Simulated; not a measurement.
## Optical spectrum of AlN, level by level

Aim: to see which settings the spectrum of AlN depends on, and what each costs. The cell comes from an older database entry, whose edges can differ from later determinations, mostly by under a per cent.

Method: DFT, PBE, plane-wave PAW, default files, scalar-relativistic, independent-particle optical response without local fields.

The database entry behind the starting cell differs from later determinations by our own check (inner coordinate u about 0.002 short), so it need not match the best structure at ambient conditions.

In doubt: masses and optical values from hybrid runs of this build are listed as unsure, which bears on optical spectra.

## 1. Starting point

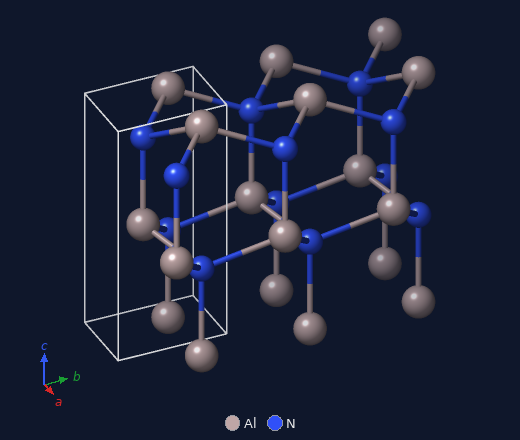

Start, viewed slightly off an axis; aluminium light grey, nitrogen blue. 2×3×1 cells are drawn. Some periodic images of atoms are drawn too.

## 2. Spectrum

The spectrum is a sum over vertical transitions between filled and empty bands at the fixed density, so many empty bands are needed.

Contents of input.yaml:

```yaml
crystal:
  lattice:
    - [3.113, 0.0, 0.0]
    - [-1.5565, 2.695937082, 0.0]
    - [0.0, 0.0, 4.981]
  atoms:
    - { symbol: Al, position: [0.6666666667, 0.3333333333, 0.5] }
    - { symbol: Al, position: [0.3333333333, 0.6666666667, 0.0] }
    - { symbol: "N", position: [0.6666666667, 0.3333333333, 0.88] }
    - { symbol: "N", position: [0.3333333333, 0.6666666667, 0.38] }
kpoints:
  mp_grid: { grid: [8, 8, 5] }
scf:
  occupations: { method: fixed }
hamiltonian:
  xc: pbe
  pseudopotentials: { kind: paw }
output:
  optics:
    e_range: [0, 20]
    de: 0.05
    sigma: 0.1
    nscf_kmesh: { grid: [9, 9, 5] }
    bands: { spectra_wanted_up_to: 20 }
```

Command:

```bash
$ dft run input.yaml --threads 4 --pin off --max-ram 8192MiB --backend cpu --events-out ev --progress --plain --runs-dir out
```

Numbers of over 12 decimals in the logs are rounded to 6 here.

Output:

```text
[...]
Crystal: 4 atoms, lattice volume = 41.803 Å³
Basis set: ecut = 420 eV, 809 PW (Γ)
Bands: 12, of which v1, the nominal top of the filled ones, is band 8 counted from 1 (7 counted from 0)
[...]
Space group: P63mc (ITA 186), of the structure as read, at distance tolerance 3.5e-5 Å
k-points: 30 of 320 (time reversal used)
[...]
preconditioner: auto → none  [insulator: Δε(μ)=4.209 eV  Ē_g=13.125 eV  n_scr=2 (ndim 8)  ℏωp=23.0 eV  f_vac=0.000  ε∞_Penn≈4.1]
[...]
SCF 1 converged in 7 iterations: F = -1848.497750 eV  dr2 = 7.17e-13
[...]
SCF converged after 7 iterations
Free energy (F): -1848.497750 eV
[...]
Fermi energy:    7.119498 eV
[...]
(head of the table of spectra)
# eps_inf(xx yy zz) = 4.589716 4.589716 4.772328
# eps_inf_bands = all
# eps_inf_summed_bands(xx yy zz) = 4.550171 4.550171 4.731985
# eps_inf_completed(xx yy zz) = 4.589716 4.589716 4.772328
# k_sum = mesh_cells
# eps2_relative_error = 0.0005
# eps_inf_relative_error = 0.0038
# f_sum_n_eff(xx yy zz) = 12.310933 12.310933 12.268883 of n_electrons = 16.000000
# f_sum_n_eff_momentum_only(xx yy zz) = 13.134505 13.134505 13.121435
# n_bands = 30
# n_bands_set_by = photon_energy
# valid_up_to_ev = 29.339386
# evaluated_top_ev = 47.100000
# all_electron_strengths = true
# band_completion = completed
# lanczos_steps = 9
# wanted_up_to_ev = 20.000000
# change_inside_cells = 0.0018 (estimated)
```

Wall time 11 s (4 threads of Intel Xeon Platinum 8375C at 2.90GHz (Ice Lake), shared host); peak memory 0.81 GiB; 41 s of CPU time.

Read-outs, printed or worked out from the files:

- electronic dielectric constant ε∞, mean over x, y and z (by symmetry where fewer were run): 4.651
- absorption onset, first axis (α over 10⁴ cm⁻¹, or the direct gap if that lies higher): 4.380 eV
- main peak of Im epsilon, first axis: 7.958 eV
- least direct gap on the mesh: 4.213 eV
- bands summed: 30
- spectra valid up to: 29.34 eV
- program's estimate of the k-sum error in Im epsilon: 0.05 %
- electrons in the f-sum: 12.31

The Im ε has structure finer than the step of the table below, so its rows give means over 1 eV, whole bins alone (the curve runs from 0 to 20 eV). Peaks (eV: height): E ∥ x or y 8.0: 10.0, 10.8: 7.47, 11.8: 6.01; E ∥ z 6.7: 10.2, 7.5: 10.1, 9.9: 7.65, 10.6: 6.34, 11.8: 7.90.

Im ε against photon energy; means over each step:

```
photon energy (eV)  E ∥ x or y  E ∥ z
                 3           0      0
                 4      0.0333  0.114
                 5       0.777  0.884
                 6        2.27   3.82
                 7        6.69   9.43
                 8        8.57   5.68
                 9        5.43   4.34
                10        4.37   6.13
                11        5.48   4.54
                12        5.56   6.03
                13        4.57   4.11
                14        2.94   2.48
                15        1.79   1.95
                16        1.20   1.20
                17       0.890  0.885
                18       0.476  0.460
                19       0.411  0.421
```

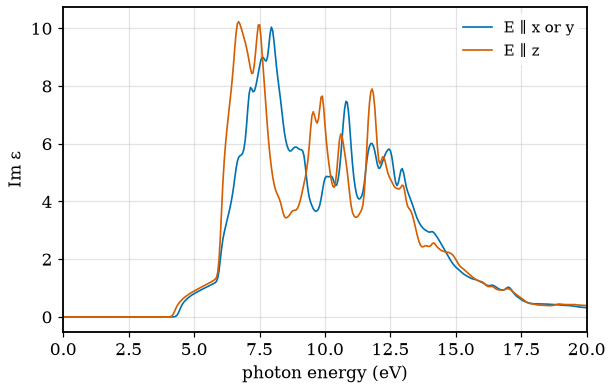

Im ε against photon energy.

## 3. Base functional on a coarse mesh, 7×7×4

To tell the functional's effect from that of the sum over k, the base functional is repeated as a sum at the points of a coarse mesh.

input.yaml, the sections that differ from step 2:

```yaml
kpoints:
  mp_grid: { grid: [5, 5, 3] }
scf:
  occupations: { method: fixed }
  n_extra_bands: 16
output:
  optics:
    e_range: [0, 12]
    de: 0.05
    sigma: 0.2
    nscf_kmesh: { grid: [7, 7, 4] }
    kdotp_interpolation: "off"
    bands: scf
# crystal, hamiltonian: as in step 2
```

Output:

```text
[...]
Crystal: 4 atoms, lattice volume = 41.803 Å³
Basis set: ecut = 420 eV, 809 PW (Γ)
Bands: 24, of which v1, the nominal top of the filled ones, is band 8 counted from 1 (7 counted from 0)
[...]
k-points: 10 of 75 (time reversal used)
[...]
SCF 1 converged in 7 iterations: F = -1848.489766 eV  dr2 = 4.57e-13
[...]
SCF converged after 7 iterations
Free energy (F): -1848.489766 eV
[...]
Fermi energy:    7.123644 eV
[...]
(head of the table of spectra)
# eps_inf(xx yy zz) = 4.542728 4.542728 4.707717
# eps_inf_bands = summed_by_request
# eps_inf_summed_bands(xx yy zz) = 4.542728 4.542728 4.707717
# k_sum = mesh_points (output.optics.kdotp_interpolation: off)
# eps_inf_relative_error = 0.0190
# f_sum_n_eff(xx yy zz) = 11.434861 11.434861 11.382688 of n_electrons = 16.000000
# f_sum_n_eff_momentum_only(xx yy zz) = 12.462757 12.462757 12.440020
# n_bands = 24
# valid_up_to_ev = 20.657239
# evaluated_top_ev = 39.500000
# all_electron_strengths = true
```

It took 0.99 s on 4 threads; peak memory 0.53 GiB.

Numbers from this step:

```
electronic dielectric constant ε∞, mean over x, y and z (by symmetry where fewer were run) : 4.598
least direct gap on the mesh                                                               : 4.211 eV
bands summed                                                                               : 24
spectra valid up to                                                                        : 20.66 eV
electrons in the f-sum                                                                     : 11.43
```

The sum runs over mesh points 0.33 Å⁻¹ apart with no interpolation, so peaks are partly noise of the mesh and static values carry its error.

The runs together, line E ∥ x or y. The Im ε, E ∥ x or y by photon energy; read off at these points:

```
photon energy (eV)  base run  base functional on a coarse mesh, 7×7×4
               3.0         0                                        0
               4.0         0                                   0.0216
               5.0     0.806                                   0.0134
               6.0      1.99                                     2.77
               7.0      6.62                                     6.67
               8.0      9.92                                     9.51
               9.0      5.82                                     3.26
              10.0      4.81                                     3.93
              10.7      6.74                                     8.82
              10.8      7.47                                     8.24
              11.0      5.87                                     5.14
              11.8      6.01                                     6.73
              12.0      5.28                                     5.24
              13.0      5.00                                        -
              14.0      2.94                                        -
              15.0      1.72                                        -
              16.0      1.19                                        -
              17.0      1.03                                        -
              18.0     0.454                                        -
              19.0     0.410                                        -
              20.0     0.316                                        -
```

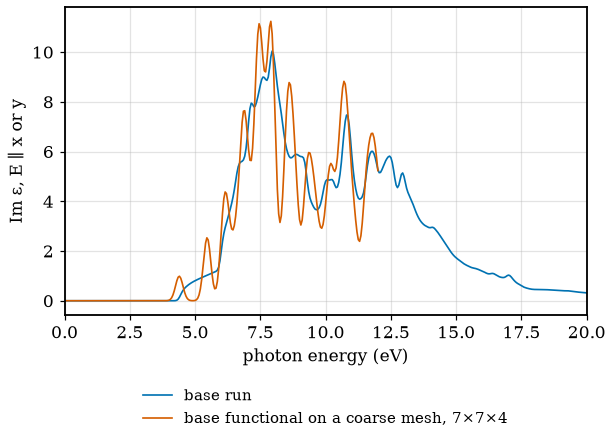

Im ε, E ∥ x or y, plotted against photon energy.

ε∞ goes from 4.65 to 4.60 and the least direct gap stays at 4.21 eV, in 9.2 % of the base run's time. The lines are 0.2 eV wide here and 0.1 eV there, which moves peaks by itself. This run lacks the estimate for the higher bands; the summed bands alone gave 4.61 in the other.

## 4. Hybrid HSE06

A hybrid functional mixes in exact exchange, which opens the gap towards quasiparticle values at a higher cost.

This step: DFT, HSE06, plane-wave PAW, default files, scalar-relativistic, independent-particle optical response without local fields.

input.yaml: that of step 3 with these lines changed.

```diff
@@ -16,3 +16,3 @@
 hamiltonian:
-  xc: pbe
+  xc: hse06
   pseudopotentials: { kind: paw }
@@ -24,3 +24,2 @@
     nscf_kmesh: { grid: [7, 7, 4] }
-    kdotp_interpolation: "off"
     bands: scf
```

Output:

```text
[...]
Crystal: 4 atoms, lattice volume = 41.803 Å³
Basis set: ecut = 420 eV, 809 PW (Γ)
Bands: 24, of which v1, the nominal top of the filled ones, is band 8 counted from 1 (7 counted from 0)
[...]
k-points: 10 of 75 (time reversal used)
[...]
SCF 3 converged in 6 iterations: F = -1849.415687 eV  dr2 = 4.26e-12
[...]
SCF 4 converged in 3 iterations: F = -1849.415687 eV  dr2 = 2.54e-12
[...]
Free energy (F): -1849.415687 eV
[...]
Fermi energy:    6.202962 eV
[...]
(head of the table of spectra)
# eps_inf(xx yy zz) = 3.817239 3.817239 3.930874
# eps_inf_bands = summed_by_request
# eps_inf_summed_bands(xx yy zz) = 3.817239 3.817239 3.930874
# k_sum = mesh_points (a hybrid's exchange is known at the k-points alone)
# f_sum_n_eff(xx yy zz) = 12.831833 12.831833 12.760920 of n_electrons = 16.000000
# f_sum_n_eff_momentum_only(xx yy zz) = 10.985422 10.985422 10.963426
# n_bands = 24
# valid_up_to_ev = 17.121996
# evaluated_top_ev = 43.000000
# all_electron_strengths = true
```

Elapsed: 91 s, on 4 threads; peak memory 0.91 GiB.

Numbers from this step:

| Quantity | Value |
| --- | --- |
| electronic dielectric constant ε∞, mean over x, y and z (by symmetry where fewer were run) | 3.855 |
| least direct gap on the mesh | 5.581 eV |
| spectra valid up to | 17.12 eV |
| electrons in the f-sum | 12.83 |

The sum runs over mesh points 0.33 Å⁻¹ apart with no interpolation, so peaks are partly noise of the mesh and static values carry its error.

The Im ε, E ∥ x or y has structure finer than the step of the table below, so its rows give means over 0.5 eV, whole bins alone (the curve runs from 0 to 12 eV). Peaks (eV: height): yardstick 6.90: 7.64, 7.45: 11.1, 7.90: 11.2, 8.60: 8.77, 9.35: 5.96, 10.70: 8.82, 11.80: 6.73; hybrid HSE06 6.90: 2.12, 8.35: 6.41, 8.95: 9.24, 9.45: 9.54, 10.25: 7.55, 11.00: 5.50, 11.90: 5.16.

The runs together, line E ∥ x or y. The Im ε, E ∥ x or y by photon energy; means over each step:

```
photon energy (eV)  yardstick  hybrid HSE06
               3.5          0             0
               4.0      0.113             0
               4.5      0.583             0
               5.0      0.133        5.9e-5
               5.5       1.66         0.224
               6.0       2.58         0.304
               6.5       3.80         0.258
               7.0       6.66          1.31
               7.5       9.79          2.40
               8.0       8.10          3.36
               8.5       6.65          5.57
               9.0       4.51          8.25
               9.5       5.00          7.66
              10.0       4.11          5.05
              10.5       6.77          4.82
              11.0       5.34          4.79
              11.5       4.49          3.26
```

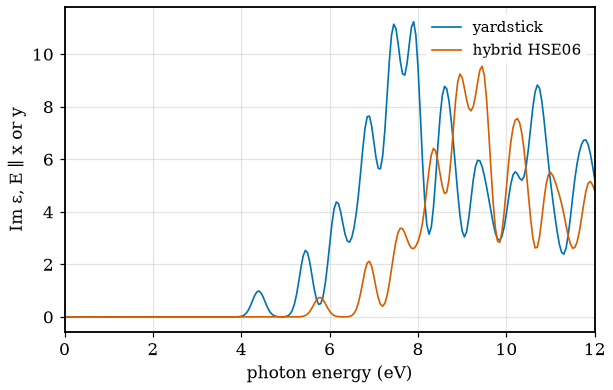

Im ε, E ∥ x or y, plotted against photon energy.

Against “base functional on a coarse mesh, 7×7×4”: ε∞ goes from 4.60 to 3.86 and the least direct gap goes from 4.21 to 5.58 eV, at 92 times that run's time.

## 5. Functional LDA

The cell stays as it is, so only the potential changes with the functional.

This step: DFT, LDA, plane-wave PAW, default files, scalar-relativistic, independent-particle optical response without local fields.

input.yaml: that of step 4 with these lines changed.

```diff
@@ -11,8 +11,7 @@
 kpoints:
-  mp_grid: { grid: [5, 5, 3] }
+  mp_grid: { grid: [8, 8, 5] }
 scf:
   occupations: { method: fixed }
-  n_extra_bands: 16
 hamiltonian:
-  xc: hse06
+  xc: lda
   pseudopotentials: { kind: paw }
@@ -20,6 +19,6 @@
   optics:
-    e_range: [0, 12]
+    e_range: [0, 20]
     de: 0.05
-    sigma: 0.2
-    nscf_kmesh: { grid: [7, 7, 4] }
-    bands: scf
+    sigma: 0.1
+    nscf_kmesh: { grid: [9, 9, 5] }
+    bands: { spectra_wanted_up_to: 20 }
```

Output:

```text
[...]
Crystal: 4 atoms, lattice volume = 41.803 Å³
Basis set: ecut = 420 eV, 809 PW (Γ)
Bands: 12, of which v1, the nominal top of the filled ones, is band 8 counted from 1 (7 counted from 0)
[...]
k-points: 30 of 320 (time reversal used)
[...]
SCF 1 converged in 7 iterations: F = -1779.698433 eV  dr2 = 4.83e-12
[...]
SCF converged after 7 iterations
Free energy (F): -1779.698433 eV
[...]
Fermi energy:    6.822122 eV
[...]
(head of the table of spectra)
# eps_inf(xx yy zz) = 4.669800 4.669800 4.849191
# eps_inf_bands = all
# eps_inf_summed_bands(xx yy zz) = 4.629308 4.629308 4.808043
# eps_inf_completed(xx yy zz) = 4.669800 4.669800 4.849191
# k_sum = mesh_cells
# eps2_relative_error = 0.0005
# eps_inf_relative_error = 0.0038
# f_sum_n_eff(xx yy zz) = 12.251496 12.251496 12.210602 of n_electrons = 16.000000
# f_sum_n_eff_momentum_only(xx yy zz) = 13.142803 13.142803 13.129199
# n_bands = 30
# n_bands_set_by = photon_energy
# valid_up_to_ev = 29.155351
# evaluated_top_ev = 46.750000
# all_electron_strengths = true
# band_completion = completed
# lanczos_steps = 9
# wanted_up_to_ev = 20.000000
# change_inside_cells = 0.0020 (estimated)
```

The job ended after 11 s (4 threads; peak memory 0.82 GiB).

This step gave:

- electronic dielectric constant ε∞, mean over x, y and z (by symmetry where fewer were run): 4.730
- absorption onset, first axis (α over 10⁴ cm⁻¹, or the direct gap if that lies higher): 4.406 eV
- main peak of Im epsilon, first axis: 7.831 eV
- least direct gap on the mesh: 4.239 eV
- bands summed: 30
- spectra valid up to: 29.16 eV
- electrons in the f-sum: 12.25

The Im ε, E ∥ x or y has structure finer than the step of the table below, so its rows give means over 1 eV, whole bins alone (the curve runs from 0 to 20 eV). Peaks (eV: height): base run 8.0: 10.0, 10.8: 7.47, 11.8: 6.01; functional LDA 7.8: 10.5, 10.7: 7.53, 11.6: 6.12.

The runs together, line E ∥ x or y. Table of Im ε, E ∥ x or y by photon energy; means over each step:

```
photon energy (eV)  base run  functional LDA
                 3         0               0
                 4    0.0333          0.0255
                 5     0.777           0.771
                 6      2.27            2.62
                 7      6.69            7.25
                 8      8.57            8.57
                 9      5.43            5.34
                10      4.37            4.71
                11      5.48            5.56
                12      5.56            5.76
                13      4.57            4.23
                14      2.94            2.79
                15      1.79            1.64
                16      1.20            1.14
                17     0.890           0.815
                18     0.476           0.455
                19     0.411           0.396
```

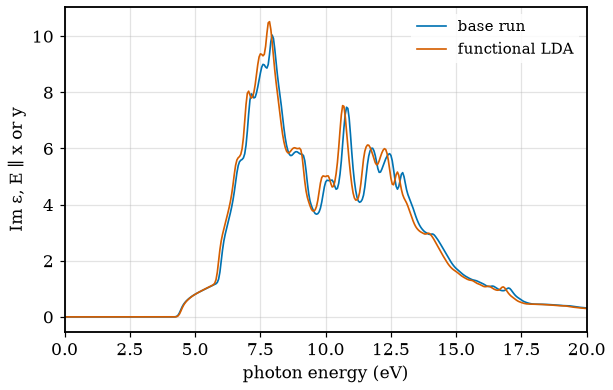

Im ε, E ∥ x or y, plotted against photon energy.

ε∞ goes from 4.65 to 4.73, the least direct gap goes from 4.21 to 4.24 eV, the onset goes from 4.38 to 4.41 eV and the main peak goes from 7.96 to 7.83 eV, at about the same cost.

## 6. Functional r2SCAN

Against step 2, at the same geometry, the functional and the cutoff change.

One rung up from the GGA: a meta-GGA.

This step: DFT, r2SCAN, plane-wave PAW, default files, scalar-relativistic, independent-particle optical response without local fields.

input.yaml: that of step 5 with these lines changed.

```diff
@@ -15,3 +15,3 @@
 hamiltonian:
-  xc: lda
+  xc: r2scan
   pseudopotentials: { kind: paw }
```

Total energies of two functionals don't compare. The cutoff isn't typed and follows the default for these files.

Output:

```text
[...]
Crystal: 4 atoms, lattice volume = 41.803 Å³
Basis set: ecut = 500 eV, 1087 PW (Γ), exchange–correlation on 96×96×160 points (64 copies of the dense FFT grid, shifted against one another)
Bands: 12, of which v1, the nominal top of the filled ones, is band 8 counted from 1 (7 counted from 0)
[...]
k-points: 30 of 320 (time reversal used)
[...]
SCF 1 converged in 9 iterations: F = -1856.968577 eV  dr2 = 3.52e-12
[...]
SCF converged after 9 iterations
Free energy (F): -1856.968577 eV
[...]
Fermi energy:    6.859082 eV
[...]
(head of the table of spectra)
# eps_inf(xx yy zz) = 4.145891 4.145891 4.291779
# eps_inf_bands = all
# eps_inf_summed_bands(xx yy zz) = 4.108690 4.108690 4.253744
# eps_inf_completed(xx yy zz) = 4.145891 4.145891 4.291779
# k_sum = mesh_cells
# eps2_relative_error = 0.0005
# eps_inf_relative_error = 0.0039
# f_sum_n_eff(xx yy zz) = 12.998372 12.998372 12.952406 of n_electrons = 16.000000
# f_sum_n_eff_momentum_only(xx yy zz) = 12.575752 12.575752 12.562187
# n_bands = 30
# n_bands_set_by = photon_energy
# valid_up_to_ev = 30.800937
# evaluated_top_ev = 49.450000
# all_electron_strengths = true
# band_completion = completed
# lanczos_steps = 8
# wanted_up_to_ev = 20.000000
# change_inside_cells = 0.0011 (estimated)
```

Wall time 14 s (4 threads); peak memory 0.94 GiB; 54 s of CPU time.

Numbers from this step:

```
electronic dielectric constant ε∞, mean over x, y and z (by symmetry where fewer were run) : 4.195
absorption onset, first axis (α over 10⁴ cm⁻¹, or the direct gap if that lies higher)      : 5.035 eV
main peak of Im epsilon, first axis                                                        : 8.743 eV
least direct gap on the mesh                                                               : 4.859 eV
spectra valid up to                                                                        : 30.80 eV
electrons in the f-sum                                                                     : 13.00
```

[end of part 1 of 2]

[Logs are printed without paths, hosts, clocks, repeated set-up lines and the standing remarks that a program may print on its own settings, such as how far it seeks lower states.]

[Hosts, paths, dates, database ids (printed as entryN), source tags and the programs' standing remarks are cut or masked in the printed files.]
